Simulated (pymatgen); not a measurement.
# X-ray and neutron powder patterns of CsFe₂S₃

CsFe₂S₃ in the orthorhombic space group Cmcm, with a = 9.519 Å, b = 11.583 Å and c = 5.482 Å. The two patterns below are simulations from the same structure, for Cu Kα radiation (1.5418 Å) and neutrons of 1 Å (without magnetic scattering). The axis Q = 4π sin θ/λ doesn’t depend on the wavelength, so lines of the same planes stand at the same place.

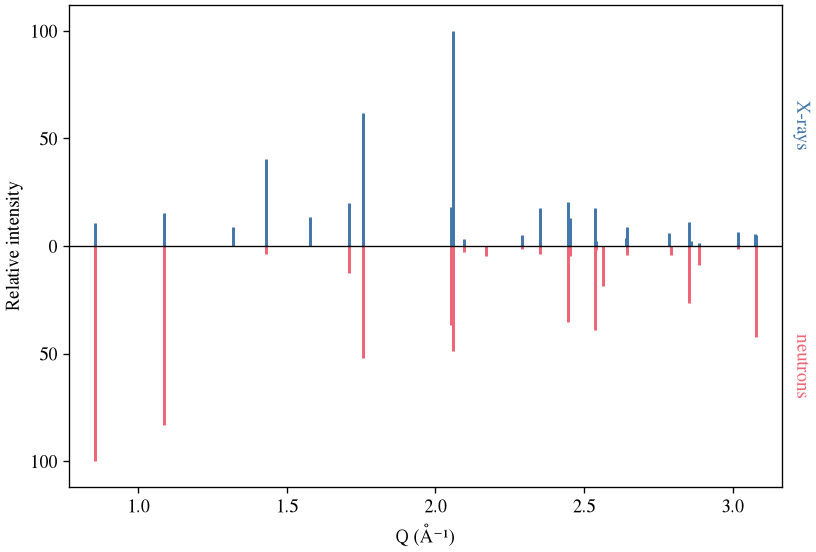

In the range that both cover, (221) (d = 3.054 Å) is the strongest line with X-rays and (110) (d = 7.354 Å) with neutrons. (110) goes from 11 % with X-rays to 100 % with neutrons. (221) goes from 100 % with X-rays to 49 % with neutrons. X-rays scatter from electrons, so Cs with 55 of them outweighs S with 16, and the atoms' scattering falls off towards high Q. Neutrons scatter from nuclei, without such a fall-off, and with scattering lengths that have nothing to do with the number of electrons: 5.4 fm for Cs, 9.4 fm for Fe and 2.8 fm for S. The X-ray pattern was computed with the atoms at rest, the neutron pattern with B factors of 0.2 to 0.3 Å². Both patterns are scaled to their strongest line in the range shown; lines under about 1 % are missing.

Wall times of the underlying runs (pymatgen, CsFe2S3), all on 1 thread of Arm Neoverse V1, shared host:

| run | wall time |
| --- | --- |
| X-ray powder pattern | 1.4 s |
| neutron powder pattern | 1.4 s |
